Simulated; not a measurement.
# W9C: single-point calculation

The run: single-point calculation of W9C (slab, 10 atoms in the cell). Method and program: DFT, PBEsol, plane waves, PAW, no spin polarisation.

The structure derives from an entry of the Crystallography Open Database. Figures and captions count atoms from 1; the log counts them from 0 in places.

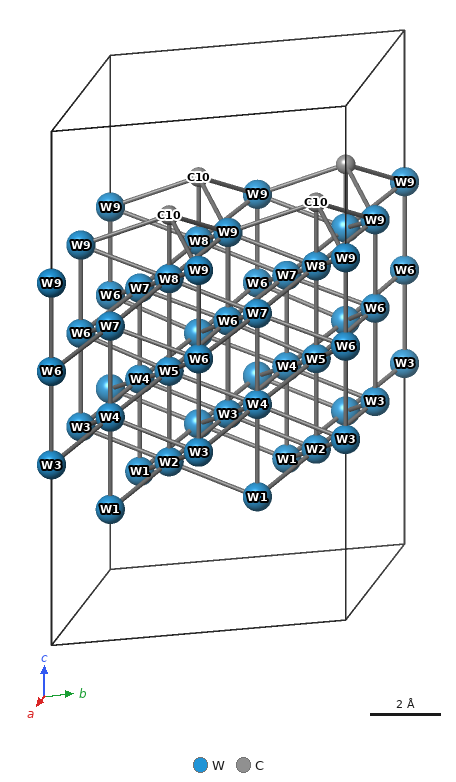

Figure 1. The input geometry (ball-and-stick view of the 2 × 2 repeat of the cell, with the vacuum cut short, seen slightly off an axis; atoms are numbered from 1 in the order of the input). An atom can appear more than once, as a periodic image.

The input
```yaml
crystal:
  lattice:
    - [4.4609390851, 0.0, 0.0]
    - [-2.2304695425, 3.8632865724, 0.0]
    - [0.0, 0.0, 26.2846830214]
  atoms:
    - { symbol: W, position: [0.6666666667, 0.3333333333, 0.3233822525] }
    - { symbol: W, position: [0.3333333333, 0.6666666667, 0.3580254466] }
    - { symbol: W, position: [0.0, 0.0, 0.3926686408] }
    - { symbol: W, position: [0.6666666667, 0.3333333333, 0.4273118349] }
    - { symbol: W, position: [0.3333333333, 0.6666666667, 0.4600182954] }
    - { symbol: W, position: [0.0, 0.0, 0.4977123234] }
    - { symbol: W, position: [0.6666666667, 0.3333333333, 0.5297530395] }
    - { symbol: W, position: [0.3333333333, 0.6666666667, 0.564287443] }
    - { symbol: W, position: [0.0, 0.0, 0.5972597029] }
    - { symbol: C, position: [0.3333333333, 0.6666666667, 0.6358059503] }
basis:
  ecutwfc: 420
  xc_grid: 3
kpoints:
  mp_grid: { grid: [9, 9, 1] }
hamiltonian:
  xc: pbesol
scf:
  occupations: { method: gaussian, width: 0.1 }
  lower_state_search: "off"
output:
  forces: true
  eigenvalues: true
efield:
  axis: 3
  dipole_correction: true
  ramp_width: 0.04
```

Run as:
```bash
dft run input.yaml --threads 2 --pin off --max-ram 5120MiB --backend cpu --events-out ev --progress --plain --runs-dir out
```

Output
```
Engine: dft, aarch64-unknown-linux-gnu
Pseudopotentials: kind: paw
Pseudopotential: W, paw, valence charge 14, recommended cutoff 420 eV (normal), W.paw
Pseudopotential: C, paw, valence charge 4, recommended cutoff 420 eV (normal), C.paw
Functional definition: PBEsol
  exchange = pbesol_x
  correlation = pbesol_c
Crystal: 10 atoms, lattice volume = 452.987 Å³
Basis set: ecut = 420 eV, 8925 PW (Γ), exchange–correlation on 90×90×540 points (27 copies of the dense FFT grid, shifted against one another)
Bands: 78, of which v1, the nominal top of the filled ones, is band 65 counted from 1 (64 counted from 0)
Symmetry: 6 space group operations
Space group: P3m1 (ITA 156), of the structure as read, at distance tolerance 7.7e-5 Å
k-points: 12 of 81 (time reversal used)
Non-local potential: W, projectors of the file, l = 0: 3, l = 1: 2, l = 2: 2, l = 3: 1
Non-local potential: C, projectors of the file, l = 0: 2, l = 1: 2, l = 2: 1
PAW form: soft (Blöchl's): semilocal exchange-correlation on the pseudo side does not see the compensation charge
PAW frozen core: W, regenerated for the run's functional, and the local potential with it (the file was generated under x = pbe(κ = 0.804, μ = 0.2195149727645171), c = pbe(β = 0.06672455060314922))
PAW frozen core: C, regenerated for the run's functional, and the local potential with it (the file was generated under x = pbe(κ = 0.804, μ = 0.2195149727645171), c = pbe(β = 0.06672455060314922))
PAW one-centre angular grid: W, 590 points (default); XC on 64 Gauss nodes
PAW one-centre angular grid: C, 110 points (default); XC on 64 Gauss nodes
Initial density: superposition of atomic densities (neutral atoms: chi_scale 0, normalization atom), corrected by the library's trained network
Initial wavefunctions: pseudopotential atomic-orbital guess
Functional: x = pbesol(κ = 0.804, μ = 0.12345679012345678), c = pbesol(β = 0.046)
SCF iter   1: F=—  HF=-92544.381521 eV  |F-HF|=—  |Δ(HF+E_count)|=         —  Δρ=7.05e-3  dr2=1.05e0  ethr=1.77e-3  p=-0.195 e·Å  D=-7.80e-2 V/Å  ΔV_dip=2.05 eV  dr2_dipole=2.54e-2  V_vac-E_F(+/−)=6.33/4.28 eV  ⟨swp⟩=9.0  Hψ=4584  notcnv=0
efield: sawtooth ramp at fractional position 0.9596 (placed from the atoms, in the widest stretch of the axis that holds none; the zero of the levels goes with the place), width 0.0400; the density the first Hamiltonian is built on has a dipole p = -0.195 e·Å; the dipole correction subtracts the counter field D = -7.80e-2 V/Å, which shifts the + side's vacuum level by +2.05 eV against the − side's; the planar-averaged density in the ramp window peaks in size at 2.0e-5 e/Å³
preconditioner: auto → LDOS  [metal: Δε(μ)=0.058 eV  Ē_g=4.658 eV  σ=0.100 eV  W_gap=0.32  n_scr=96 (ndim 8)  ℏωp=13.3 eV  f_vac=0.584  D(μ)=7.25/eV (n_scr^D=44)  β→1.0]
SCF iter   2: F=—  HF=-92544.379289 eV  |F-HF|=—  |Δ(HF+E_count)|=   2.23e-3  Δρ=6.13e-3  dr2=5.73e-1  ethr=8.06e-4  p=-0.217 e·Å  D=-8.67e-2 V/Å  ΔV_dip=2.28 eV  dr2_dipole=1.56e-2  V_vac-E_F(+/−)=6.05/3.77 eV  ⟨swp⟩=2.7  Hψ=1554  notcnv=0  defer=56
SCF iter   3: F=—  HF=-92544.323271 eV  |F-HF|=—  |Δ(HF+E_count)|=   5.60e-2  Δρ=1.61e-3  dr2=4.33e-2  ethr=4.41e-4  p=-0.213 e·Å  D=-8.50e-2 V/Å  ΔV_dip=2.23 eV  dr2_dipole=1.57e-3  V_vac-E_F(+/−)=6.14/3.90 eV  ⟨swp⟩=2.0  Hψ=1305  notcnv=0  defer=56
SCF iter   4: F=—  HF=-92544.320240 eV  |F-HF|=—  |Δ(HF+E_count)|=   3.03e-3  Δρ=3.46e-4  dr2=2.17e-3  ethr=3.33e-5  p=-0.218 e·Å  D=-8.70e-2 V/Å  ΔV_dip=2.29 eV  dr2_dipole=3.01e-4  V_vac-E_F(+/−)=6.13/3.84 eV  ⟨swp⟩=2.2  Hψ=1240  notcnv=0  defer=56
SCF iter   5: F=—  HF=-92544.320127 eV  |F-HF|=—  |Δ(HF+E_count)|=   1.14e-4  Δρ=1.21e-4  dr2=2.33e-4  ethr=1.67e-6  p=-0.220 e·Å  D=-8.78e-2 V/Å  ΔV_dip=2.31 eV  dr2_dipole=1.86e-5  V_vac-E_F(+/−)=6.13/3.82 eV  ⟨swp⟩=2.5  Hψ=1245  notcnv=0  defer=56
SCF iter   6: F=—  HF=-92544.320124 eV  |F-HF|=—  |Δ(HF+E_count)|=   2.35e-6  Δρ=5.23e-5  dr2=2.79e-5  ethr=1.79e-7  p=-0.221 e·Å  D=-8.81e-2 V/Å  ΔV_dip=2.32 eV  dr2_dipole=2.29e-8  V_vac-E_F(+/−)=6.13/3.81 eV  ⟨swp⟩=2.7  Hψ=1327  notcnv=0  defer=56
SCF iter   7: F=—  HF=-92544.320618 eV  |F-HF|=—  |Δ(HF+E_count)|=   4.94e-4  Δρ=1.47e-5  dr2=2.47e-6  ethr=2.15e-8  p=-0.221 e·Å  D=-8.83e-2 V/Å  ΔV_dip=2.32 eV  dr2_dipole=3.75e-7  V_vac-E_F(+/−)=6.13/3.81 eV  ⟨swp⟩=2.8  Hψ=1346  notcnv=0  defer=50
SCF iter   8: F=—  HF=-92544.320619 eV  |F-HF|=—  |Δ(HF+E_count)|=   1.06e-6  Δρ=6.29e-6  dr2=4.66e-7  ethr=1.90e-9  p=-0.221 e·Å  D=-8.84e-2 V/Å  ΔV_dip=2.32 eV  dr2_dipole=6.21e-9  V_vac-E_F(+/−)=6.13/3.81 eV  ⟨swp⟩=3.1  Hψ=1402  notcnv=0  defer=50
SCF iter   9: F=-92544.320619 eV  HF=-92544.320619 eV  |F-HF|=8.88e-10  |Δ(HF+E_count)|=   1.57e-7  Δρ=2.28e-6  dr2=5.84e-8  ethr=7.69e-11  p=-0.221 e·Å  D=-8.84e-2 V/Å  ΔV_dip=2.32 eV  dr2_dipole=1.29e-9  V_vac-E_F(+/−)=6.13/3.81 eV  ⟨swp⟩=17.3  Hψ=5061  notcnv=0
SCF 1 converged in 9 iterations: F = -92544.320619 eV  dr2 = 5.84e-8
  greatest PAW one-centre occupation: 1.000 electrons in one spin orbital (limit 2), on the W atom at site 1 (counted from 0), in its partial waves of l = 0
```

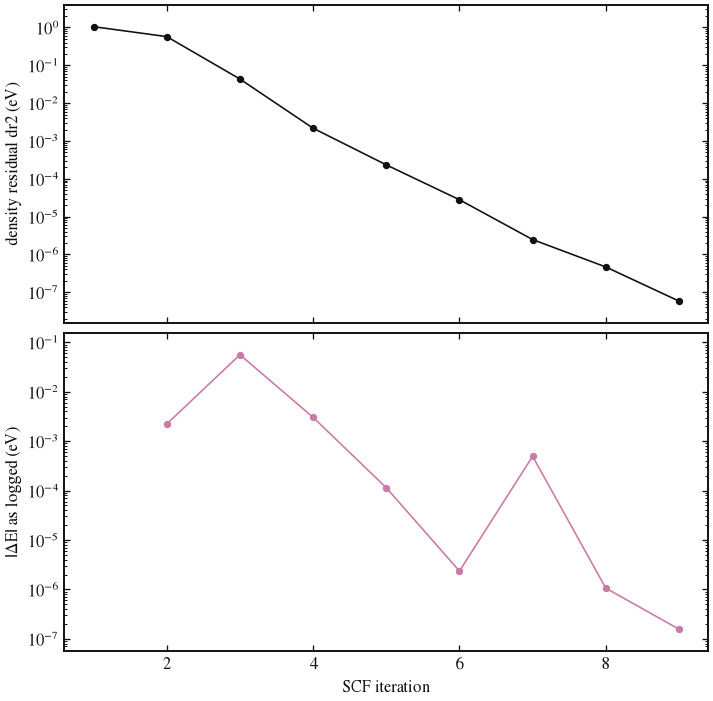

Figure 2. Convergence of the self-consistent field: density residual dr2 and size of the energy change against the SCF iteration. The residual falls at every step.

```
SCF converged after 9 iterations
Free energy (F): -92544.320619 eV
Harris-Foulkes:  -92544.320619 eV  (|F-HF|=8.88e-10)
Internal energy: -92544.280347 eV  (E = F + TS)
E sigma→0 (E₀):  -92544.300483 eV
Entropy (-TS):   -0.040272 eV (-4.027 meV/atom)
Fermi energy:    3.895672 eV
Dipole field:    D = -0.088475 V/Å  (p = -0.221484 e·Å, saw-weighted, corrected)
Work function:   Φ+ = 6.1323 eV   Φ− = 3.8067 eV
Levels:          The Fermi level and band energies are counted from a zero that moves with the ramp; work functions are not
--- Per-component energies (eV) ---
  E_band       = -3062.983780
  E_kinetic    = 4115.401353
  E_local      = -183735.534056  (includes V_loc(G=0)·N_el)
  E_nonlocal   = 63.006494
  E_hartree    = 89918.045302
  E_xc         = -2420.248846
  E_vxc        = -2188.148648  (∫ρ·V_xc dr)
  E_paw        = -76019.399615  (= ΣΔE_a)
  E_vpaw       = -1149.844943  (= ΣTr[D̂ρ^β])
  E_aug_tail   = -0.000546  (compensation charges beyond the density's cutoff)
  E_efield     = 0.009798  (sawtooth field / dipole correction)
  E_vefield    = -3.929485  (∫n·V_field dr)
  E_ewald      = 75532.422539
  E_core_change = 2.017230  (= ΣΔE_core)
  E_smearing   = -0.040272  (= −TS)
  E_closure    = 0.000000  (closes the sum)
  Σ components = -92544.320619   (vs F -92544.320619, Δ=0.00e0)
--- Forces (eV/Å), atoms counted from 1 ---
  atom   1  W      0.00000000     0.00000000     2.76486790
  atom   2  W      0.00000000     0.00000000    -0.11842686
  atom   3  W      0.00000000    -0.00000000    -1.43132524
  atom   4  W      0.00000000    -0.00000000    -1.20158506
  atom   5  W      0.00000000    -0.00000000    -0.02011089
  atom   6  W     -0.00000000     0.00000000    -0.02361103
  atom   7  W      0.00000000    -0.00000000     0.02392943
  atom   8  W      0.00000000    -0.00000000    -0.00893738
  atom   9  W      0.00000000     0.00000000     0.00492503
  atom  10  C      0.00000000     0.00000000     0.01027681
  max |Σ_I F_I| component: 2.70e-6 eV/Å
--- Band table (eV; the first three rows and the last of 12) ---
  k-point 0: bands = ["-70.3883", "-70.1271", "-70.0458", "-70.0288", "-69.9158", "-69.8970", "-69.7969", "-69.6849", "-69.4584", "-34.8221", "-34.6643", "-34.6643", "-34.6427", "-34.6427", "-34.6144", "-34.5800", "-34.5800", "-34.5548", "-34.4486", "-34.4486", "-34.3738", "-34.2875", "-34.2875", "-34.2445", "-34.0510", "-34.0510", "-33.9805", "-33.9153", "-33.8280", "-33.8232", "-33.8232", "-33.7100", "-33.6487", "-33.6487", "-33.5271", "-33.5271", "-5.8604", "-4.6923", "-2.8841", "-1.4996", "-1.4996", "-0.8633", "-0.2989", "-0.2989", "0.1003", "0.4768", "0.6672", "0.6672", "0.9179", "0.9179", "0.9898", "1.0566", "1.0566", "1.3304", "1.3304", "1.7735", "1.7735", "1.9693", "2.3536", "2.3536", "2.7024", "2.7159", "2.7159", "3.0548", "3.9998", "4.5717", "4.5717", "4.9260", "5.4247", "5.4247", "6.1197", "6.1197", "6.1766", "6.1766", "6.4604", "6.6925", "6.6925", "7.1208"]
  k-point 1: bands = ["-70.3880", "-70.1243", "-70.0444", "-70.0285", "-69.9146", "-69.8994", "-69.7987", "-69.6860", "-69.4593", "-34.8314", "-34.7341", "-34.7139", "-34.6571", "-34.6486", "-34.6279", "-34.5791", "-34.5472", "-34.5208", "-34.4238", "-34.4105", "-34.3810", "-34.2761", "-34.2707", "-34.2411", "-34.0431", "-34.0392", "-33.9604", "-33.9152", "-33.8359", "-33.8193", "-33.8067", "-33.7170", "-33.6657", "-33.6475", "-33.5484", "-33.5264", "-5.7774", "-4.5433", "-2.7935", "-1.3892", "-1.3865", "-0.9783", "-0.4315", "-0.2081", "-0.0455", "0.1882", "0.4342", "0.5984", "0.7080", "0.8732", "0.9990", "1.0911", "1.4015", "1.4099", "1.6014", "1.8353", "1.9462", "2.1160", "2.3523", "2.3792", "2.7944", "2.8073", "2.8679", "3.1248", "4.0427", "4.4107", "4.4136", "4.9299", "5.3157", "5.3475", "5.7464", "5.9248", "6.2278", "6.3801", "6.4874", "6.5594", "6.6333", "6.7901"]
  k-point 2: bands = ["-70.3873", "-70.1171", "-70.0404", "-70.0275", "-69.9119", "-69.9056", "-69.8035", "-69.6889", "-69.4616", "-34.8592", "-34.8262", "-34.7519", "-34.6953", "-34.6821", "-34.6468", "-34.6005", "-34.5400", "-34.4575", "-34.4025", "-34.3705", "-34.3164", "-34.2576", "-34.2447", "-34.2035", "-34.0545", "-34.0084", "-33.9299", "-33.8886", "-33.8552", "-33.8102", "-33.7977", "-33.7349", "-33.6916", "-33.6448", "-33.5880", "-33.5245", "-5.5903", "-4.0860", "-2.5280", "-1.1809", "-1.1092", "-1.0570", "-0.7988", "-0.3432", "-0.2129", "0.0533", "0.1520", "0.5021", "0.5598", "0.8260", "0.9439", "1.2248", "1.4480", "1.4696", "1.7858", "2.0858", "2.2079", "2.3514", "2.4330", "2.4822", "3.0063", "3.0541", "3.1667", "3.4575", "4.0205", "4.0480", "4.2956", "4.7182", "4.9849", "5.1501", "5.3409", "5.4793", "5.9767", "6.0212", "6.1587", "6.4131", "6.5128", "6.6551"]
  k-point 11: bands = ["-70.3855", "-70.1005", "-70.0270", "-70.0238", "-69.9247", "-69.9038", "-69.8166", "-69.6960", "-69.4672", "-34.9254", "-34.8257", "-34.8102", "-34.7174", "-34.7151", "-34.6823", "-34.6736", "-34.6029", "-34.4920", "-34.3663", "-34.3121", "-34.3025", "-34.1827", "-34.1642", "-34.1522", "-34.0125", "-33.9820", "-33.9706", "-33.9051", "-33.8085", "-33.8064", "-33.7693", "-33.7282", "-33.6782", "-33.6450", "-33.5724", "-33.5665", "-5.2741", "-1.8807", "-1.8123", "-1.7596", "-1.1387", "-1.1085", "-0.8767", "-0.4597", "-0.4389", "-0.0409", "0.4537", "0.8806", "1.1297", "1.1618", "1.2145", "1.4239", "1.5742", "1.5798", "1.7498", "1.9206", "1.9350", "2.0521", "2.1193", "2.2889", "2.8918", "2.9437", "2.9596", "3.3577", "3.5375", "3.7054", "4.1287", "4.4153", "4.4720", "4.6251", "4.9421", "5.0144", "5.0839", "5.4803", "5.5163", "5.9517", "6.2063", "6.5883"]
```

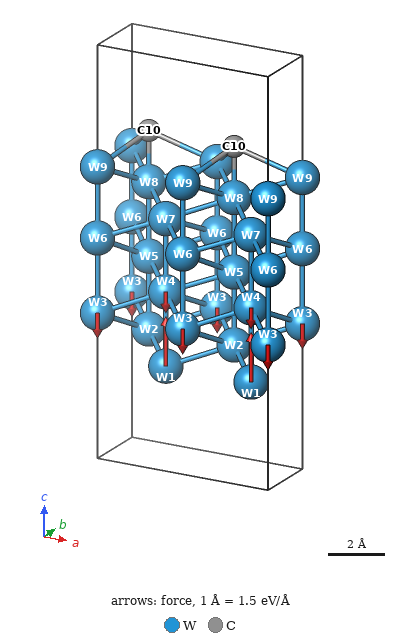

Figure 3. Forces on the atoms as red arrows (ball-and-stick view of the 2 × 1 repeat of the cell, with the vacuum cut short, seen slightly off an axis; atoms are numbered from 1 in the order of the input); the smallest are left out. The largest act on W1 (2.76 eV/Å); W3 (1.43 eV/Å); W4 (1.20 eV/Å). The geometry is not a stationary point of this energy.

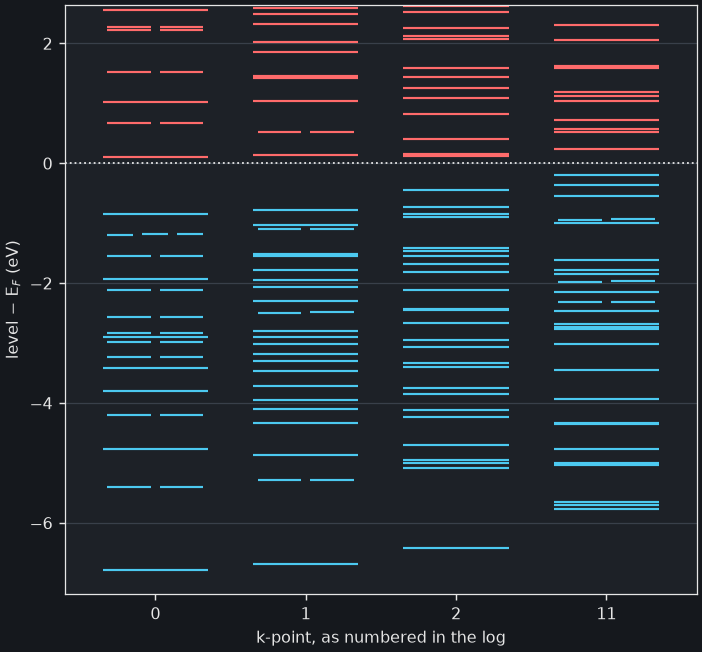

Figure 4. Kohn–Sham levels near the Fermi level (dotted) at the few k-points that the log prints; levels within 0.02 eV of each other stand side by side. The system is metallic on the full mesh.

Key numbers

```tsv
quantity	value
outcome	converged
electrons treated	130
free energy	−92544.3206 eV
Fermi energy	3.896 eV
gap on the k-point mesh	none (metallic)
largest force (length of the vector)	2.765 eV/Å
hardware	2 threads of Arm Neoverse V1, 24 GiB of memory available, shared host
wall time	25 s (CPU time 49 s)
peak memory	0.93 GiB
```

Notes

Settings chosen away from the usual ones: basis.xc_grid set to 3; scf.lower_state_search set to off. Spin–orbit coupling is left out, which matters for W.
